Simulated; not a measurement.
**Run report: Ge8N, single-point calculation**

- system: Ge8N (defect cell, 9 atoms in the cell)
- method: DFT PBE, scalar-relativistic, plane waves, PAW, PAW set soft_1, no spin polarisation

The structure derives from an entry of the Crystallography Open Database. Figures and captions count atoms from 1; the log counts them from 0 in places.

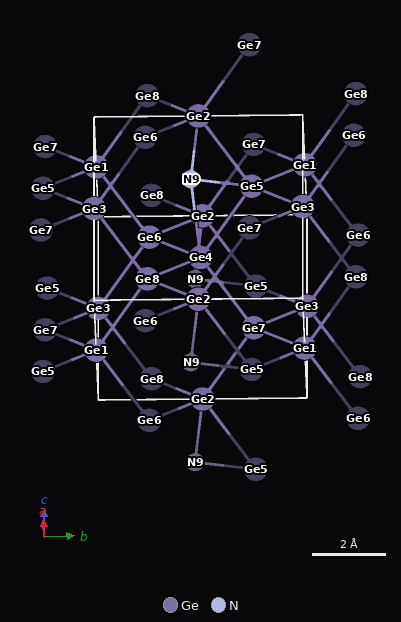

*The input geometry (ball-and-stick view of the cell of the calculation, seen at an oblique angle; neighbours outside the cell are drawn fainter; atoms are numbered from 1 in the order of the input).*

Near neighbours in the crystal (not all of them lie inside the picture): Ge has 4 Ge at 2.49 Å; Ge has 4 Ge at 2.49 Å and 1 N at 1.70 to 2.23 Å; N has 3 Ge at 1.70 to 2.23 Å.

The input:
```yaml
crystal:
  lattice:
    - [5.7615827908, 0.0, 0.0]
    - [0.0, -5.7615827908, 0.0]
    - [0.0, 0.0, -5.7615827908]
  atoms:
    - { symbol: Ge, position: [0.5, 0.0, 0.0] }
    - { symbol: Ge, position: [0.0, 0.5, 0.0] }
    - { symbol: Ge, position: [0.0, 0.0, 0.5] }
    - { symbol: Ge, position: [0.5, 0.5, 0.5] }
    - { symbol: Ge, position: [0.75, 0.75, 0.75] }
    - { symbol: Ge, position: [0.25, 0.25, 0.75] }
    - { symbol: Ge, position: [0.25, 0.75, 0.25] }
    - { symbol: Ge, position: [0.75, 0.25, 0.25] }
    - { symbol: "N", position: [0.75, 0.4583333333, 0.7916666667] }
basis:
  ecutwfc: 420
kpoints:
  mp_grid: { grid: [6, 6, 6] }
hamiltonian:
  xc: pbe
  pseudopotentials: { kind: paw, paw: { folder: soft_1 } }
scf:
  occupations: { method: gaussian, width: 0.15 }
output:
  forces: true
  stress: true
  eigenvalues: true
  write_density: true
  write_potential: true
  elf: true
  volumetric_format: npy
```

Hardware: 4 threads of Arm Neoverse V1, 24 GiB of memory available, shared host.

Command:
```bash
dft run input.yaml --threads 4 --pin off --max-ram 8192MiB --backend cpu --events-out ev --progress --plain --runs-dir out
```

Log:
```
Engine: dft, aarch64-unknown-linux-gnu
Pseudopotentials: kind: paw
Pseudopotential: Ge, paw, valence charge 14, recommended cutoff 420 eV (normal), [file]
Pseudopotential: N, paw, valence charge 5, recommended cutoff 420 eV (normal), [file]
Functional definition: PBE
  parameter kappa = 0.804
  parameter beta = 0.06672455060314922
  exchange = pbe_x(kappa = kappa, mu = beta*pi^2/3)
  correlation = pbe_c(beta = beta)
Crystal: 9 atoms, lattice volume = 191.261 Å³
Basis set: ecut = 420 eV, 3743 PW (Γ), exchange–correlation on 80×80×80 points (8 copies of the dense FFT grid, shifted against one another)
Bands: 71, of which v1, the nominal top of the filled ones, is band 59 counted from 1 (58 counted from 0)
Symmetry: 1 space group operations
Space group: P1 (ITA 1), of the structure as read, at distance tolerance 5.8e-5 Å
k-points: 112 of 216 (time reversal used)
Non-local potential: Ge, projectors of the file, l = 0: 2, l = 1: 2, l = 2: 3, l = 3: 1
Non-local potential: N, projectors of the file, l = 0: 2, l = 1: 2, l = 2: 1
PAW form: soft (Blöchl's): semilocal exchange-correlation on the pseudo side does not see the compensation charge
PAW one-centre angular grid: Ge, 590 points (default); XC on 64 Gauss nodes
PAW one-centre angular grid: N, 110 points (default); XC on 64 Gauss nodes
Initial density: superposition of atomic densities (chi_scale 0.1, normalization cell, long waves kept (reshape's long-wave potential 0.20 eV rms))
Initial wavefunctions: pseudopotential atomic-orbital guess
Functional: x = pbe(κ = 0.804, μ = 0.2195149727645171), c = pbe(β = 0.06672455060314922)
SCF iter   1: F=—  HF=-34740.384522 eV  |F-HF|=—  |Δ(HF+E_count)|=         —  Δρ=3.59e-2  dr2=2.62e0  ethr=3.10e-3  ⟨swp⟩=6.4  Hψ=30542  notcnv=0
preconditioner: auto → Kerker (q_TF=auto, 2.514 Å⁻¹)  [metal: Δε(μ)=0.002 eV  Ē_g=21.959 eV  σ=0.150 eV  W_gap=0.01  n_scr=56 (ndim 8)  ℏωp=29.0 eV  f_vac=0.002  D(μ)=3.95/eV (n_scr^D=26)]
SCF iter   2: F=—  HF=-34740.191040 eV  |F-HF|=—  |Δ(HF+E_count)|=   1.93e-1  Δρ=2.27e-2  dr2=1.23e0  ethr=2.24e-3  ⟨swp⟩=2.0  Hψ=9816  notcnv=0  defer=406
SCF iter   3: F=—  HF=-34739.983429 eV  |F-HF|=—  |Δ(HF+E_count)|=   2.08e-1  Δρ=4.66e-3  dr2=9.48e-2  ethr=1.05e-3  ⟨swp⟩=2.0  Hψ=9654  notcnv=0  defer=406
SCF iter   4: F=—  HF=-34739.982045 eV  |F-HF|=—  |Δ(HF+E_count)|=   1.38e-3  Δρ=2.62e-3  dr2=2.04e-2  ethr=8.11e-5  ⟨swp⟩=2.0  Hψ=13905  notcnv=0  defer=407
SCF iter   5: F=—  HF=-34739.977942 eV  |F-HF|=—  |Δ(HF+E_count)|=   4.10e-3  Δρ=1.28e-3  dr2=4.46e-3  ethr=1.74e-5  ⟨swp⟩=2.0  Hψ=13869  notcnv=0  defer=407
SCF iter   6: F=—  HF=-34739.981341 eV  |F-HF|=—  |Δ(HF+E_count)|=   3.40e-3  Δρ=2.98e-4  dr2=2.33e-4  ethr=3.81e-6  ⟨swp⟩=2.0  Hψ=9415  notcnv=0  defer=407
SCF iter   7: F=—  HF=-34739.981597 eV  |F-HF|=—  |Δ(HF+E_count)|=   2.56e-4  Δρ=1.32e-4  dr2=5.49e-5  ethr=1.99e-7  ⟨swp⟩=2.0  Hψ=13896  notcnv=0  defer=411
SCF iter   8: F=—  HF=-34739.981797 eV  |F-HF|=—  |Δ(HF+E_count)|=   2.00e-4  Δρ=6.12e-5  dr2=1.88e-5  ethr=4.69e-8  ⟨swp⟩=2.0  Hψ=14504  notcnv=0  defer=651
SCF iter   9: F=—  HF=-34739.981799 eV  |F-HF|=—  |Δ(HF+E_count)|=   1.86e-6  Δρ=2.54e-5  dr2=4.17e-6  ethr=1.61e-8  ⟨swp⟩=2.0  Hψ=12192  notcnv=0  defer=651
SCF iter  10: F=—  HF=-34739.981800 eV  |F-HF|=—  |Δ(HF+E_count)|=   1.10e-6  Δρ=1.04e-5  dr2=7.10e-7  ethr=3.57e-9  ⟨swp⟩=2.0  Hψ=9282  notcnv=0  defer=651
SCF iter  11: F=-34739.981800 eV  HF=-34739.981800 eV  |F-HF|=6.00e-8  |Δ(HF+E_count)|=   2.37e-7  Δρ=4.21e-6  dr2=7.89e-8  ethr=8.55e-11  ⟨swp⟩=12.6  Hψ=60527  notcnv=0
SCF 1 converged in 11 iterations: F = -34739.981800 eV  dr2 = 7.89e-8
  greatest PAW one-centre occupation: 0.999 electrons in one spin orbital (limit 2), on the Ge atom at site 4 (counted from 0), in its partial waves of l = 2
```

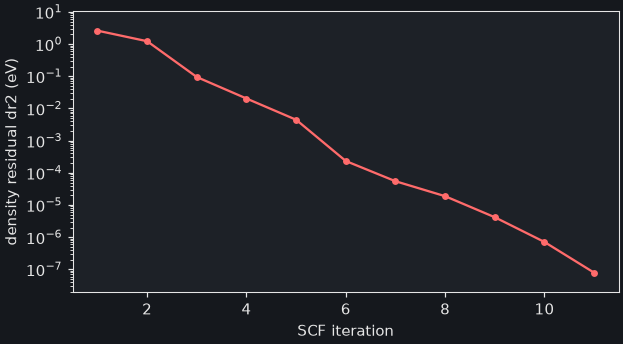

*Convergence of the self-consistent field: density residual dr2 against the SCF iteration.*

The residual falls at every step.

```
SCF converged after 11 iterations
Free energy (F): -34739.981800 eV
Harris-Foulkes:  -34739.981800 eV  (|F-HF|=6.00e-8)
Internal energy: -34739.936113 eV  (E = F + TS)
E sigma→0 (E₀):  -34739.958956 eV
Entropy (-TS):   -0.045687 eV (-5.076 meV/atom)
Fermi energy:    8.000795 eV
--- Per-component energies (eV) ---
  E_band       = -1231.236173
  E_kinetic    = 870.066425
  E_local      = -18436.584509  (includes V_loc(G=0)·N_el)
  E_nonlocal   = 1773.828901
  E_hartree    = 8748.454946
  E_xc         = -632.694778
  E_vxc        = -595.763514  (∫ρ·V_xc dr)
  E_paw        = -16227.816634  (= ΣΔE_a)
  E_vpaw       = -2339.700030  (= ΣTr[D̂ρ^β])
  E_aug_tail   = 0.001034  (compensation charges beyond the density's cutoff)
  E_ewald      = -10835.191498
  E_smearing   = -0.045687  (= −TS)
  E_closure    = -0.000000  (closes the sum)
  Σ components = -34739.981800   (vs F -34739.981800, Δ=0.00e0)
--- Forces (eV/Å), atoms counted from 1 ---
  atom   1  Ge    -0.05320339    -0.25161799     0.03375001
  atom   2  Ge     1.15896770     1.62242702    -0.85633721
  atom   3  Ge     0.07641655    -0.14036912     0.06672383
  atom   4  Ge    -0.26906829     0.82333399     0.35867052
  atom   5  Ge    -0.85665499    -5.55254622     1.07944993
  atom   6  Ge     0.30862266     0.15171731    -0.11948566
  atom   7  Ge    -0.05628612    -0.53325601     0.06143016
  atom   8  Ge    -0.03112713     0.22584138    -0.34449111
  atom   9  N     -0.27766599     3.65447398    -0.27970831
  max |Σ_I F_I| component: 4.34e-6 eV/Å
--- Stress (GPa, compression-positive) ---
        4.623144       1.389143      -2.472406
        1.389143       9.279109      -2.113755
       -2.472406      -2.113754       4.612584
  P = ⅓ Tr σ = 6.1716 GPa (61.716 kbar)
--- Band table (eV; the first three rows and the last of 112) ---
  k-point 0: bands = ["-16.9708", "-16.8485", "-16.7947", "-16.7586", "-16.7261", "-16.7122", "-16.6844", "-16.6637", "-16.6486", "-16.6417", "-16.6391", "-16.6017", "-16.5942", "-16.5699", "-16.5460", "-16.4950", "-16.4772", "-16.4683", "-16.4518", "-16.4317", "-16.4145", "-16.4085", "-16.3961", "-16.3807", "-16.3761", "-16.3668", "-16.3464", "-16.3382", "-16.3334", "-16.3219", "-16.3123", "-16.2911", "-16.2862", "-16.2781", "-16.2690", "-16.2592", "-16.2512", "-16.2293", "-16.2151", "-16.2023", "-8.1665", "-3.4174", "-1.6134", "-0.8024", "-0.4930", "-0.4728", "-0.4207", "1.1329", "3.5684", "4.1006", "4.2100", "5.2195", "5.3276", "5.3993", "6.5185", "6.7366", "7.1047", "7.8543", "8.1864", "8.6042", "8.7958", "8.9669", "9.0060", "9.7434", "10.2032", "10.3298", "11.2694", "12.0692", "12.7876", "14.0218", "15.2474"]
  k-point 1: bands = ["-16.9709", "-16.8489", "-16.7950", "-16.7588", "-16.7247", "-16.7123", "-16.6848", "-16.6647", "-16.6483", "-16.6425", "-16.6376", "-16.6007", "-16.5941", "-16.5712", "-16.5458", "-16.4947", "-16.4778", "-16.4650", "-16.4525", "-16.4292", "-16.4168", "-16.4077", "-16.3925", "-16.3811", "-16.3757", "-16.3671", "-16.3513", "-16.3436", "-16.3319", "-16.3199", "-16.3152", "-16.2928", "-16.2849", "-16.2775", "-16.2682", "-16.2589", "-16.2529", "-16.2277", "-16.2132", "-16.2025", "-8.1569", "-3.4054", "-1.7822", "-0.9375", "-0.7519", "-0.4648", "0.3439", "1.0810", "3.5346", "3.9719", "4.0839", "5.2200", "5.3245", "5.4146", "6.1965", "6.6233", "6.9845", "7.2204", "7.9812", "9.0531", "9.3432", "9.4355", "9.5400", "9.8530", "10.5681", "10.7745", "11.4193", "12.0030", "12.4728", "14.4467", "15.5713"]
  k-point 2: bands = ["-16.9713", "-16.8496", "-16.7955", "-16.7593", "-16.7218", "-16.7122", "-16.6856", "-16.6667", "-16.6490", "-16.6425", "-16.6346", "-16.5988", "-16.5939", "-16.5741", "-16.5446", "-16.4947", "-16.4776", "-16.4596", "-16.4533", "-16.4248", "-16.4180", "-16.4058", "-16.3888", "-16.3819", "-16.3741", "-16.3685", "-16.3596", "-16.3508", "-16.3332", "-16.3243", "-16.3101", "-16.2965", "-16.2851", "-16.2770", "-16.2672", "-16.2610", "-16.2520", "-16.2250", "-16.2093", "-16.2033", "-8.1374", "-3.3841", "-2.0805", "-1.0744", "-0.6758", "-0.4314", "0.7128", "1.5436", "3.2192", "3.7997", "3.9678", "4.8131", "5.1602", "5.6897", "5.9726", "6.1412", "6.8346", "6.9540", "7.6522", "9.5151", "9.8183", "10.2399", "10.4750", "10.8299", "11.1469", "11.4295", "11.7940", "12.4543", "12.6830", "14.3938", "14.4917"]
  k-point 111: bands = ["-16.9701", "-16.8476", "-16.7947", "-16.7583", "-16.7266", "-16.7099", "-16.6872", "-16.6676", "-16.6459", "-16.6414", "-16.6379", "-16.6028", "-16.5916", "-16.5712", "-16.5466", "-16.4869", "-16.4845", "-16.4713", "-16.4536", "-16.4289", "-16.4153", "-16.4072", "-16.4008", "-16.3906", "-16.3689", "-16.3547", "-16.3436", "-16.3403", "-16.3290", "-16.3248", "-16.3171", "-16.2858", "-16.2821", "-16.2751", "-16.2708", "-16.2622", "-16.2417", "-16.2321", "-16.2228", "-16.2113", "-8.0765", "-2.7343", "-2.2413", "-2.1434", "-1.1575", "0.3668", "0.4848", "0.6559", "2.9974", "3.7366", "4.3763", "5.4709", "6.7725", "6.8052", "6.8886", "6.9643", "6.9843", "7.2229", "7.6651", "7.9575", "8.9141", "9.2217", "9.9470", "10.1840", "11.8171", "11.8835", "11.9250", "11.9690", "12.2733", "13.0625", "14.2081"]
```

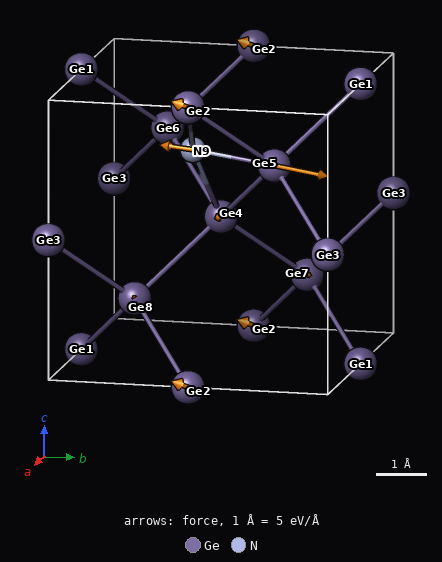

*Forces on the atoms as orange arrows (ball-and-stick view of the cell of the calculation, seen slightly off an axis; atoms are numbered from 1 in the order of the input); the smallest are left out.*

The largest act on Ge5 (5.72 eV/Å); N9 (3.68 eV/Å); Ge2 (2.17 eV/Å). The geometry is not a stationary point of this energy.

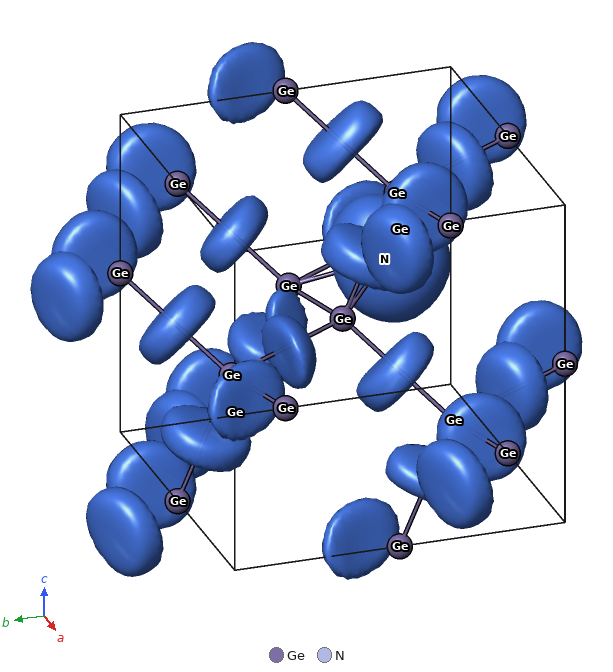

*Isosurface of the ELF at 0.6 (blue), seen at an oblique angle. Only the valence region is drawn (cores and ρ < 0.01 e/Å³ removed). Sticks mark near contacts. The outline is the calculation cell.*

Profiles from the grid: Ge–N (1.70 Å): the ELF is about 0.65 at the midpoint. Ge–Ge (2.49 Å): the ELF peaks at about 0.75 between the atoms (a shared electron pair). The fields are those of the smooth PAW valence density.

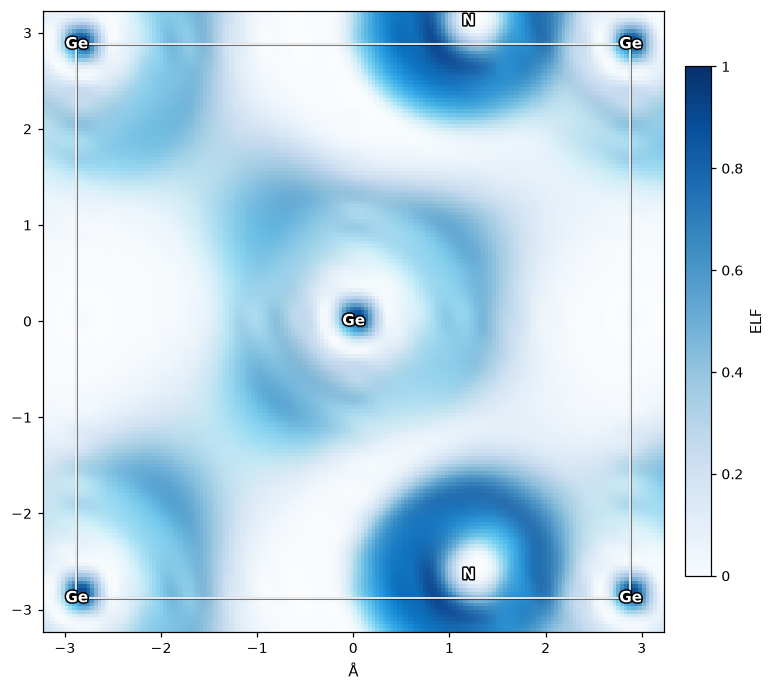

*ELF on the (100) plane of the calculation cell.*

The section cuts through Ge and N sites. Ge–N (1.70 Å): the ELF is about 0.65 at the midpoint. The strong features right at Ge lie inside the PAW spheres (semicore, d or f shells) and say nothing about bonding.

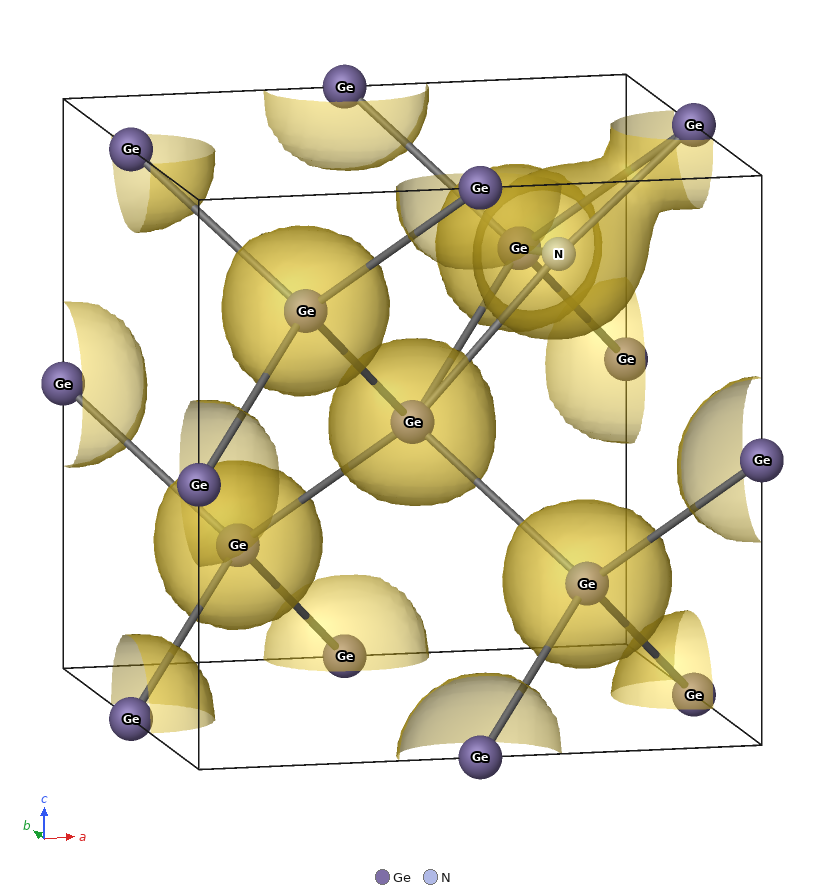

*Isosurface of the valence electron density at 0.6 e/Å³ (yellow), seen slightly off an axis. Sticks mark near contacts. The outline is the calculation cell.*

At this value the density breaks into separate islands; it holds about 75 % of the electrons treated as valence (semicore included). It is pinched off along the Ge–Ge (2.49 Å) contacts. On the grid the lowest density along these lines, outside the cores, is 1.2 e/Å³ (Ge–N, 1.70 Å), 0.47 e/Å³ (Ge–Ge, 2.49 Å) and 0.81 e/Å³ (Ge–N, 1.89 Å).

Results in brief:

| quantity | value |
| --- | --- |
| outcome | converged |
| electrons treated | 117 |
| free energy | −34739.9818 eV |
| Fermi energy | 8.001 eV |
| gap on the k-point mesh | none (metallic) |
| pressure | 6.17 GPa |
| largest force (length of the vector) | 5.721 eV/Å |
| wall time | 74 s (CPU time 4.9 min) |
| peak memory | 1.2 GiB |

The cell holds an odd number of electrons but the run has no spin polarisation, so it comes out as a metal.
